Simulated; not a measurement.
# Gd (Gadolinium): which magnetic order is lowest

Aim: find out whether Gd (Gadolinium) carries moments, and which collinear order costs least.

Main program and level: unnamed code; LDA with U = 6 eV on Gd f; plane-wave spin-polarised DFT, collinear, default PAW files, self-consistent single point.

In doubt: warnings of the run leave room for a lower electronic state (steps 3, 4, 5), so energies may not be the lowest and differences between runs may mislead.

**1. Starting point**

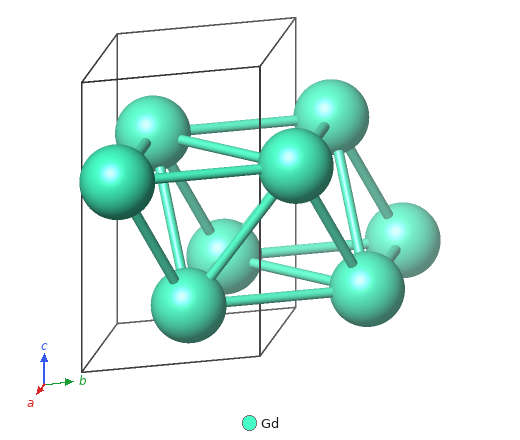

The cell as given, slightly off an axis (gadolinium teal). 2×2×1 cells are drawn.

**2. Start 1: ferro ++**

The first start has every moment pointing the same way.

input.yaml reads:

```yaml
crystal:
  lattice:
    - [3.636, 0.0, 0.0]
    - [-1.818, 3.1488683682, 0.0]
    - [0.0, 0.0, 5.7826]
  atoms:
    - { symbol: Gd, position: [0.3333333333, 0.6666666667, 0.25], spin: 7.0 }
    - { symbol: Gd, position: [0.6666666667, 0.3333333333, 0.75], spin: 7.0 }
magnetization:
  spin_polarized: true
kpoints:
  mp_grid: { grid: [10, 10, 6] }
hamiltonian:
  xc: lda
  hubbard: { sites: [{ species: Gd, l: f, u_eff: 6.0 }] }
scf:
  occupations: { method: fermi_dirac, width: 0.1 }
checkpoint:
  write: ground.run
  compress: false
  write_wavefunctions: false
  write_every: 100000
```

Launch:

```sh
$ dft run input.yaml --threads 4 --pin off --max-ram 8192MiB --backend cpu --events-out ev --progress --plain --runs-dir out
```

Numbers of over 12 decimals in the logs are rounded to 6 here.

Log:

```text
Gd: projections on atomic orbitals take those of the free atom [Kr 4d10] 4f7 5s2 5p6 5d1 6s2, of charge +0.00 (hamiltonian.pseudopotentials.projection_atoms); the dataset's partial waves leave at most 2.5e-4 of an orbital's norm unspanned inside its sphere
Engine: dft, aarch64-unknown-linux-gnu
Pseudopotentials: kind: paw
Pseudopotential: Gd, paw, valence charge 18, recommended cutoff 420 eV (normal), Gd.paw
Functional definition: SPW92
  exchange = slater_x
  correlation = pw_c
Crystal: 2 atoms, lattice volume = 66.207 Å³
Basis set: ecut = 420 eV, 1291 PW (Γ)
Bands: 30, of which v1, the nominal top of the filled ones, is band 18 counted from 1 (17 counted from 0)
Symmetry: 24 space group operations
Space group: P63/mmc (ITA 194), of the structure as read, at distance tolerance 4.0e-5 Å
Magnetic group: BNS 194.263 (UNI 1493), of the structure as read, at distance tolerance 4.0e-5 Å
k-points: 56 of 600
Non-local potential: Gd, projectors of the file, l = 0: 3, l = 1: 2, l = 2: 2, l = 3: 3
PAW form: soft (Blöchl's): semilocal exchange-correlation on the pseudo side does not see the compensation charge
PAW frozen core: Gd, regenerated for the run's functional, and the local potential with it (the file was generated under x = pbe(κ = 0.804, μ = 0.219515), c = pbe(β = 0.066725))
PAW one-centre angular grid: Gd, 590 points (default); XC on 64 Gauss nodes
Initial density: superposition of atomic densities (chi_scale 0.1, normalization cell)
Starting moments: Σ|m| = 14 μB on 2 of 2 sites
Initial wavefunctions: pseudopotential atomic-orbital guess
Functional: x = slater, c = lda
iter 1 solved again at ethr=2.98e-3 eV; its pass at ethr=3.10e-3 eV (dr2=1.07e0 eV) is discarded
SCF iter   1: F=—  HF=-18251.279967 eV  |F-HF|=—  |Δ(HF+E_count)|=         —  Δρ=5.04e-2 (↑1.28e-2 ↓5.04e-2)  dr2=1.07e0  dr2_m=5.69e-1  M=14.870 μB ∫|m|=14.870 μB  β_m=0.30  ethr=2.98e-3  ⟨swp⟩=1.0  Hψ=15677  notcnv=0
Mixer restart at iter 1: flushing history
preconditioner: auto → Kerker (q_TF=auto, 2.465 Å⁻¹)  [metal: Δε(μ)=0.024 eV  Ē_g=13.579 eV  σ=0.100 eV  W_gap=0.06  n_scr=22 (ndim 8)  ℏωp=25.8 eV  f_vac=0.000  D(μ)=4.12/eV (n_scr^D=36)]
spin=Collinear: Kerker preconditioning applied to the charge; magnetization (m = ρ↑ − ρ↓) channel mixes plain (no charge-response kernel on spin).
SCF iter   2: F=—  HF=-18252.020344 eV  |F-HF|=—  |Δ(HF+E_count)|=   7.40e-1  Δρ=4.20e-2 (↑1.23e-2 ↓4.20e-2)  dr2=7.17e-1  dr2_m=4.20e-1  M=15.041 μB ∫|m|=15.041 μB  β_m=0.39  ethr=2.97e-3  ⟨swp⟩=2.8  Hψ=4778  notcnv=0  defer=1
SCF iter   3: F=—  HF=-18253.406888 eV  |F-HF|=—  |Δ(HF+E_count)|=    1.39e0  Δρ=8.24e-3 (↑3.27e-3 ↓8.24e-3)  dr2=8.91e-2  dr2_m=7.11e-3  M=15.362 μB ∫|m|=15.362 μB  β_m=0.51  ethr=1.99e-3  ⟨swp⟩=3.0  Hψ=7097  notcnv=0
SCF iter   4: F=—  HF=-18253.354514 eV  |F-HF|=—  |Δ(HF+E_count)|=   5.24e-2  Δρ=3.83e-3 (↑2.08e-3 ↓3.83e-3)  dr2=6.11e-3  dr2_m=3.68e-3  M=15.418 μB ∫|m|=15.418 μB  β_m=0.76  ethr=2.47e-4  ⟨swp⟩=2.5  Hψ=7832  notcnv=0  defer=17
SCF iter   5: F=—  HF=-18253.385182 eV  |F-HF|=—  |Δ(HF+E_count)|=   3.07e-2  Δρ=3.19e-3 (↑9.10e-4 ↓3.19e-3)  dr2=9.82e-3  dr2_m=1.54e-3  M=15.402 μB ∫|m|=15.402 μB  β_m=0.69  ethr=1.70e-5  ⟨swp⟩=2.5  Hψ=6936  notcnv=0  defer=23
SCF iter   6: F=—  HF=-18253.387774 eV  |F-HF|=—  |Δ(HF+E_count)|=   2.59e-3  Δρ=1.89e-3 (↑4.93e-4 ↓1.89e-3)  dr2=2.81e-3  dr2_m=6.12e-4  M=15.414 μB ∫|m|=15.414 μB  β_m=0.85  ethr=1.70e-5  ⟨swp⟩=2.8  Hψ=6613  notcnv=0  defer=23
SCF iter   7: F=—  HF=-18253.390605 eV  |F-HF|=—  |Δ(HF+E_count)|=   2.83e-3  Δρ=4.18e-4 (↑1.16e-4 ↓4.18e-4)  dr2=1.42e-4  dr2_m=2.77e-5  M=15.427 μB ∫|m|=15.427 μB  β_m=0.92  ethr=7.81e-6  ⟨swp⟩=2.1  Hψ=6104  notcnv=0  defer=23
SCF iter   8: F=—  HF=-18253.390744 eV  |F-HF|=—  |Δ(HF+E_count)|=   1.40e-4  Δρ=8.88e-5 (↑2.26e-5 ↓8.88e-5)  dr2=5.34e-6  dr2_m=1.29e-6  M=15.430 μB ∫|m|=15.430 μB  β_m=0.96  ethr=3.94e-7  ⟨swp⟩=2.1  Hψ=5262  notcnv=0  defer=23
SCF iter   9: F=—  HF=-18253.390752 eV  |F-HF|=—  |Δ(HF+E_count)|=   7.70e-6  Δρ=6.70e-6 (↑1.73e-6 ↓6.70e-6)  dr2=2.67e-8  dr2_m=8.56e-9  M=15.431 μB ∫|m|=15.431 μB  β_m=0.98  ethr=1.48e-8  ⟨swp⟩=2.0  Hψ=5366  notcnv=0  defer=23
SCF iter  10: F=-18253.390752 eV  HF=-18253.390752 eV  |F-HF|=1.31e-10  |Δ(HF+E_count)|=   4.21e-8  Δρ=3.53e-7 (↑3.53e-7 ↓3.40e-7)  dr2=2.88e-10  dr2_m=1.99e-11  M=15.431 μB ∫|m|=15.431 μB  ethr=7.42e-11  ⟨swp⟩=1.7  Hψ=9613  notcnv=0
SCF 1 converged in 10 iterations: F = -18253.390752 eV  dr2 = 2.88e-10
  greatest PAW one-centre occupation: 0.998 electrons in one spin orbital (limit 2), on the Gd atom at site 1 (counted from 0), in its partial waves of l = 0
SCF converged after 10 iterations
Magnetization: 15.4311 μB (25.7155 up, 10.2845 down)
Absolute magnetization: 15.4311 μB (∫|ρ↑−ρ↓|, with the PAW one-centre terms)
Spin contamination: 0.0092 ħ² per cell (⟨S²⟩ above its minimum at these occupations)
Per-site moments (μB) at R_I (Å): [(7.443000, 1.473869), (7.443000, 1.473869)]
Free energy (F): -18253.390752 eV
Harris-Foulkes:  -18253.390752 eV  (|F-HF|=1.31e-10)
Internal energy: -18253.317806 eV  (E = F + TS)
E sigma→0 (E₀):  -18253.354279 eV
Entropy (-TS):   -0.072946 eV (-36.473 meV/atom)
Fermi energy:    12.015979 eV
--- Per-component energies (eV) ---
  E_band       = -126.151289
  E_kinetic    = 808.947450
  E_local      = -4245.691643  (includes V_loc(G=0)·N_el)
  E_nonlocal   = 585.145744
  E_hartree    = 1743.285778
  E_xc         = -462.925592
  E_vxc        = -505.281852  (∫ρ·V_xc dr)
  E_hubbard    = 0.054401  (on-site DFT+U / exact-exchange correction)
  E_vhub       = -41.904583  (the Hubbard potential's part of the band-sum identity)
  E_paw        = -12488.562721  (= ΣΔE_a)
  E_vpaw       = -213.938611  (= ΣTr[D̂ρ^β])
  E_aug_tail   = 0.000000  (compensation charges beyond the density's cutoff)
  E_ewald      = -4196.129290
  E_core_change = 2.558066  (= ΣΔE_core)
  E_smearing   = -0.072946  (= −TS)
  E_closure    = -0.000000  (closes the sum)
  Σ components = -18253.390752   (vs F -18253.390752, Δ=0.00e0)
Occupation matrices written to <dir>
```

Wall time 5.2 s (4 threads of Arm Neoverse V2, shared host); peak memory 0.51 GiB.

Reading the cycles: dr2 is the Hartree energy of the density residual (eV), the measure of convergence; HF is the Harris–Foulkes estimate of the energy, which meets the free energy F at convergence.

Site moment by atom:

| atom | site moment (μB) |
| --- | --- |
| Gd1 | 7.44 |
| Gd2 | 7.44 |

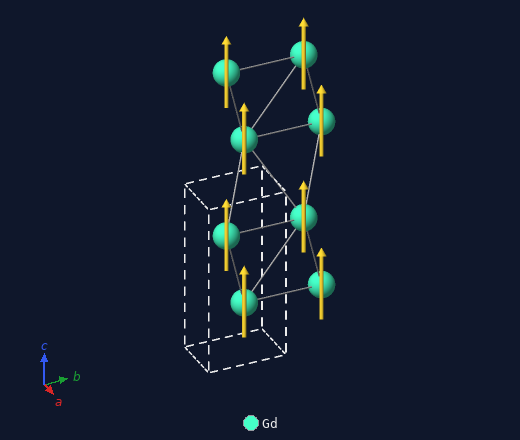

Site moment as arrows, the longest 7.44 μB. Up and down stand for the sign. Arrows give size and sign along the axis of quantisation, drawn up and down the page. 1×2×2 cells are drawn.

The run ends ferromagnetic, with moments up to 7.44 μB.

**3. Order 2, typed as antiferro +−**

Opposed moments come next; the k mesh has the same density, so that energies compare.

input.yaml, the sections that differ from step 2:

```yaml
crystal:
  lattice:
    - [3.636, 0.0, 0.0]
    - [-1.818, 3.1488683682, 0.0]
    - [0.0, 0.0, 5.7826]
  atoms:
    - { symbol: Gd, position: [0.3333333333, 0.6666666667, 0.25], spin: 7.0 }
    - { symbol: Gd, position: [0.6666666667, 0.3333333333, 0.75], spin: -7.0 }
output:
  write_density: true
  write_potential: true
  elf: true
  volumetric_format: npy
# magnetization, kpoints, hamiltonian, scf, checkpoint: as in step 2
```

Log:

```text
[...]
Crystal: 2 atoms, lattice volume = 66.207 Å³
Basis set: ecut = 420 eV, 1291 PW (Γ)
Bands: 30, of which v1, the nominal top of the filled ones, is band 18 counted from 1 (17 counted from 0)
Symmetry: 12 space group operations
[...]
k-points: 56 of 600 (time reversal used)
[...]
Starting moments: Σ|m| = 14 μB on 2 of 2 sites
Starting magnetic order: antiferromagnet; an inversion exchanges its spin sublattices: spin-degenerate at every k-point
[...]
SCF iter  10: F=-18253.339743 eV  HF=-18253.339743 eV  |F-HF|=1.73e-9  |Δ(HF+E_count)|=   1.34e-9  Δρ=6.27e-7 (↑6.27e-7 ↓5.59e-7)  dr2=9.85e-10  dr2_m=5.07e-11  M=-0.000 μB ∫|m|=14.994 μB  ethr=9.06e-12  ⟨swp⟩=6.8  Hψ=14115  notcnv=0
SCF 1 converged in 10 iterations: F = -18253.339743 eV  dr2 = 9.85e-10
[...]
SCF converged after 10 iterations
Magnetization: -0.0000 μB (18.0000 up, 18.0000 down)
Absolute magnetization: 14.9942 μB (∫|ρ↑−ρ↓|, with the PAW one-centre terms)
[...]
Per-site moments (μB) at R_I (Å): [(7.340411, 1.473869), (-7.340414, 1.473869)]
Free energy (F): -18253.339743 eV
[...]
Internal energy: -18253.240042 eV  (E = F + TS)
E sigma→0 (E₀):  -18253.289893 eV
Entropy (-TS):   -0.099701 eV (-49.850 meV/atom)
Fermi energy:    11.975377 eV
[...]
--- Band table (eV; the first three rows and the last of 112) ---
  k-point 0 ↑: bands = [... 14 lower, 3.8873, 7.2907, 9.9171, 13.3567, 13.3567, 13.5006, 13.8612, 14.4997, ... 8 higher]
  k-point 1 ↑: bands = [... 14 lower, 3.8873, 7.4878, 9.8533, 13.1561, 13.3041, 13.3041, 13.7447, 14.2497, ... 8 higher]
  k-point 2 ↑: bands = [... 14 lower, 3.8873, 8.0252, 9.5454, 12.6894, 13.2338, 13.2338, 13.4062, 13.9831, ... 8 higher]
  k-point 55 ↓: bands = [... 14 lower, 3.8540, 11.1444, 11.1672, 11.7774, 11.9707, 12.3029, 13.0486, 14.3325, ... 8 higher]
Occupation matrices written to <dir>
```

Elapsed: 8.8 s, on 4 threads; peak memory 0.58 GiB; 33 s of CPU time.

Site moment by atom:

```csv
atom,site moment (μB)
Gd1,7.34
Gd2,-7.34
```

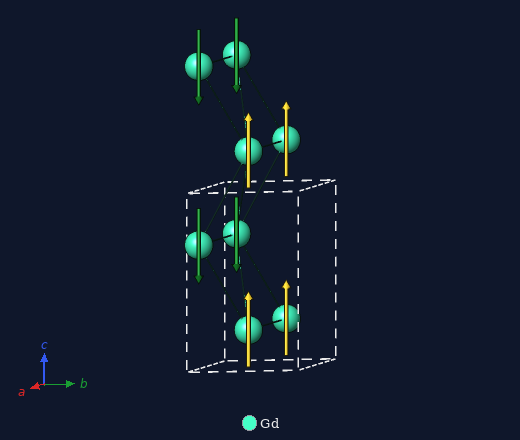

Site moment as arrows, the longest 7.34 μB. Up and down stand for the sign. Arrows give size and sign along the axis of quantisation, drawn up and down the page. The two directions have two colours. 2×1×2 cells are drawn.

The run ends antiferromagnetic, with moments up to 7.34 μB, 25.5 meV an atom above the first run in free energy.

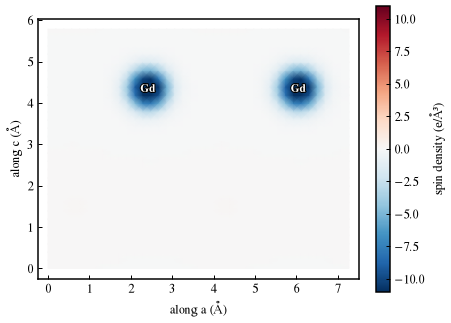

Spin density in the ac plane at fractional y = 0.333, with atoms of Gd within 0.2 Å of it.

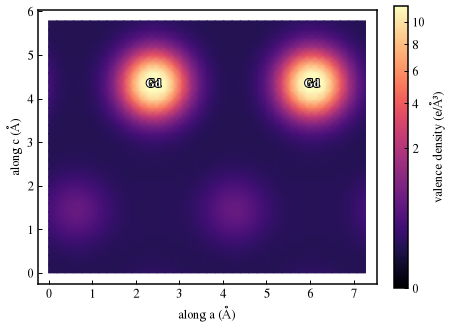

Valence density in the ac plane at fractional y = 0.333, with atoms of Gd within 0.2 Å of it. It is the smooth field of the valence electrons, not physical close to the nuclei. The colour scale is stretched toward low values.

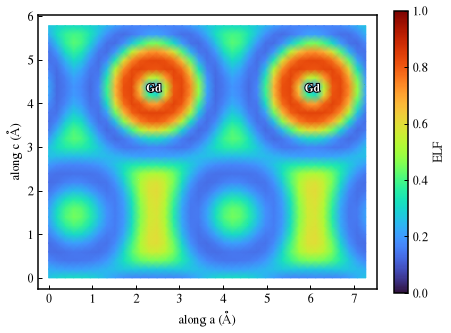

ELF in the ac plane at fractional y = 0.333, with atoms of Gd within 0.2 Å of it. It is the smooth field of the valence electrons, not physical close to the nuclei.

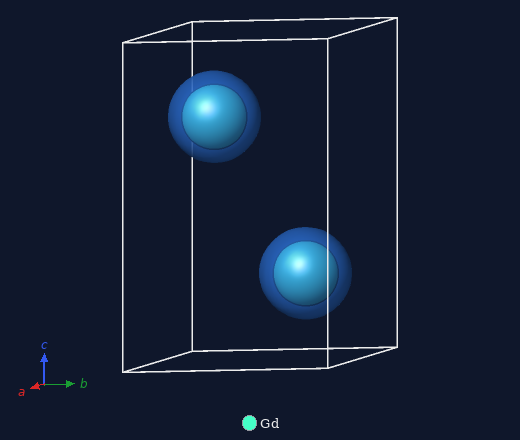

Surface of ELF = 0.76.

**4. Order 3, typed as antiferro q=(0,1/2,1/2) +−+−**

Wavevectors q are in fractions of the reciprocal vectors of the first cell as typed.

This order needs a doubled cell of 4 atoms.

input.yaml, the sections that differ from step 3:

```yaml
crystal:
  lattice:
    - [3.636, 0.0, 0.0]
    - [-3.636, 6.2977367364, 0.0]
    - [-1.818, 3.1488683682, 5.7826]
  atoms:
    - { symbol: Gd, position: [0.3333333333, 0.2083333333, 0.25], spin: 7.0 }
    - { symbol: Gd, position: [0.3333333333, 0.7083333333, 0.25], spin: -7.0 }
    - { symbol: Gd, position: [0.6666666667, 0.7916666666, 0.75], spin: 7.0 }
    - { symbol: Gd, position: [0.6666666667, 0.2916666666, 0.75], spin: -7.0 }
kpoints:
  mp_grid: { grid: [10, 10, 10] }
# magnetization, hamiltonian, scf, checkpoint: as in step 3
# output: removed
```

Log:

```text
[...]
Crystal: 4 atoms, lattice volume = 132.413 Å³
Basis set: ecut = 420 eV, 2583 PW (Γ)
Bands: 60, of which v1, the nominal top of the filled ones, is band 36 counted from 1 (35 counted from 0)
Symmetry: 4 space group operations
[...]
k-points: 282 of 1000
[...]
Absolute magnetization: 29.8294 μB (∫|ρ↑−ρ↓|, with the PAW one-centre terms)
[...]
Per-site moments (μB) at R_I (Å): [(7.322740, 1.473869), (-7.322737, 1.473869), (7.322740, 1.473869), (-7.322737, 1.473869)]
Free energy (F): -36506.652203 eV
[...]
Internal energy: -36506.429144 eV  (E = F + TS)
E sigma→0 (E₀):  -36506.540674 eV
Entropy (-TS):   -0.223059 eV (-55.765 meV/atom)
Fermi energy:    11.982899 eV
[...]
Occupation matrices written to <dir>
[key lines of the parts left out:]
SCF converged after 13 iterations (7 of them in the search for the orbital order of the open f shells)
Magnetization: 0.0000 μB (36.0000 up, 36.0000 down)
```

Elapsed: 2.6 min, on 4 threads; peak memory 3.4 GiB.

Site moment by atom:

```csv
atom,site moment (μB)
Gd1,7.32
Gd2,-7.32
Gd3,7.32
Gd4,-7.32
```

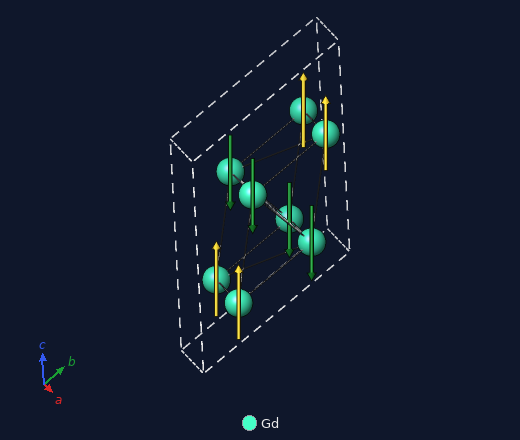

Site moment as arrows, the longest 7.32 μB. Up and down stand for the sign. Arrows give size and sign along the axis of quantisation, drawn up and down the page. The two directions have two colours. 2×1×1 cells are drawn.

The run ends antiferromagnetic, with moments up to 7.32 μB, 32.3 meV an atom above the first run in free energy.

**5. Start 4: antiferro q=(0,1/2,0) +−+−**

The density is converged from the given moments; the state reached depends on that start.

The cell is doubled to 4 atoms to hold this order.

This run holds the same structure in another cell (c 6.831 → 5.783 Å, α 57.8 → 90.0°, β 105.4 → 90.0°).

input.yaml, the sections that differ from step 4:

```yaml
crystal:
  lattice:
    - [3.636, 0.0, 0.0]
    - [-3.636, 6.2977367364, 0.0]
    - [0.0, 0.0, 5.7826]
  atoms:
    - { symbol: Gd, position: [0.3333333333, 0.3333333334, 0.25], spin: 7.0 }
    - { symbol: Gd, position: [0.3333333333, 0.8333333333, 0.25], spin: -7.0 }
    - { symbol: Gd, position: [0.6666666667, 0.1666666666, 0.75], spin: 7.0 }
    - { symbol: Gd, position: [0.6666666667, 0.6666666666, 0.75], spin: -7.0 }
kpoints:
  mp_grid: { grid: [10, 10, 6] }
# magnetization, hamiltonian, scf, checkpoint: as in step 4
```

Log:

```text
[...]
Crystal: 4 atoms, lattice volume = 132.413 Å³
Basis set: ecut = 420 eV, 2599 PW (Γ)
Bands: 60, of which v1, the nominal top of the filled ones, is band 36 counted from 1 (35 counted from 0)
Symmetry: 8 space group operations
[...]
k-points: 144 of 600
[...]
Absolute magnetization: 30.0334 μB (∫|ρ↑−ρ↓|, with the PAW one-centre terms)
[...]
Per-site moments (μB) at R_I (Å): [(7.346697, 1.473869), (-7.346704, 1.473869), (7.346697, 1.473869), (-7.346704, 1.473869)]
Free energy (F): -36506.667768 eV
[...]
Internal energy: -36506.439036 eV  (E = F + TS)
E sigma→0 (E₀):  -36506.553402 eV
Entropy (-TS):   -0.228732 eV (-57.183 meV/atom)
Fermi energy:    11.980099 eV
[...]
Occupation matrices written to <dir>
[key lines of the parts left out:]
SCF converged after 12 iterations (7 of them in the search for the orbital order of the open f shells)
Magnetization: -0.0000 μB (36.0000 up, 36.0000 down)
```

Wall time 84 s (4 threads); peak memory 1.9 GiB.

The run ends antiferromagnetic, with moments up to 7.35 μB, 28.4 meV an atom above the first run in free energy.

**6. Ranking**

Lowest of the starts tried; no proof of the ground state. Ranking, by row:

```
                 typed order        final state  order kept  energy over the lowest (meV an atom)  energy (meV a magnetic atom)  largest moment (μB)  net moment (μB a cell)  atoms
                    ferro ++      ferromagnetic         yes                                     0                             0                7.443                   15.43      2
                antiferro +-  antiferromagnetic         yes                                  25.5                          25.5                 7.34                       0      2
  antiferro q=(0,1/2,0) +-+-  antiferromagnetic         yes                                 28.43                         28.43                7.347                       0      4
antiferro q=(0,1/2,1/2) +-+-  antiferromagnetic         yes                                 32.33                         32.33                7.323                       0      4
```

**7. Do the couplings give these energies?**

Couplings from a run on the lowest state (constrained moments), the nearest shells, then any above a tenth of the largest J:

```
 pair  distance (Å)  mean J (meV)  range within the shell (meV)
Gd–Gd          3.57         0.963                             0
Gd–Gd          3.64          1.11                             0
Gd–Gd          5.10        -0.500                             0
Gd–Gd          5.78        -0.306                             0
Gd–Gd          6.26        0.0867                             0
Gd–Gd          6.30         0.142                             0
Gd–Gd          6.83        0.0343                             0
Gd–Gd          7.27       -0.0178                             0
Gd–Gd          8.10         0.234                             0
Gd–Gd          8.92         0.164                             0
```

With E = −Σ J e·e over ordered pairs, summed pair by pair out to 11.48 Å, the orders cost (meV a magnetic atom):

```csv
typed order,self-consistent,from the couplings
ferro ++,0.0,0.0
antiferro +-,25.5,15.3
"antiferro q=(0,1/2,0) +-+-",28.4,13.3
"antiferro q=(0,1/2,1/2) +-+-",32.3,18.7
```

**8. Summary of results**

| Quantity | Value |
| --- | --- |
| lowest state found | ferromagnetic (typed ferro ++) |
| largest site moment in that state | 7.44 μB |
| net moment a cell in that state | 15.4 μB |
| next state | antiferromagnetic, 25.5 meV a magnetic atom higher |

**Reading.** Of the runs that finished, the ferromagnetic state from the start «ferro ++» lies lowest, with moments up to 7.44 μB, 26 meV a magnetic atom below the next, an antiferromagnetic state. The moments on Gd change by no more than 2 % between the orders, so they keep their size. The couplings rank the orders otherwise than the self-consistent runs; why was not tested. These are free energies at a smearing of 0.1 eV; extrapolated to zero width the step to the next state is 32.2 meV a magnetic atom.

**Limits.** The k meshes of the cells are not all equivalent, which blurs small differences. Only free energies at a smearing of 0.1 eV are compared; with states at the Fermi level the differences shift at zero width. Only 4 distinct end states were reached, which is no proof of the ground state: further patterns and wavevectors are not in the ranking. The cell is a database entry; whether it is the phase that this substance takes at low temperature was not checked, so the results belong to this structure alone. The 4f shell is half filled, so it carries no orbital moment to first order.

[Logs and program files are shortened in this print: banners, set-up blocks, solver, clock and traceback lines can be left out without a mark of their own.]

[Logs are printed without paths, hosts, clocks, repeated set-up lines and the standing remarks that a program may print on its own settings, such as how far it seeks lower states.]

[Hosts, paths, dates, database ids (printed as entryN), source tags and the programs' standing remarks are cut or masked in the printed files.]

[Where a cell is said to come from a database of computed structures, the database is the Materials Project.]
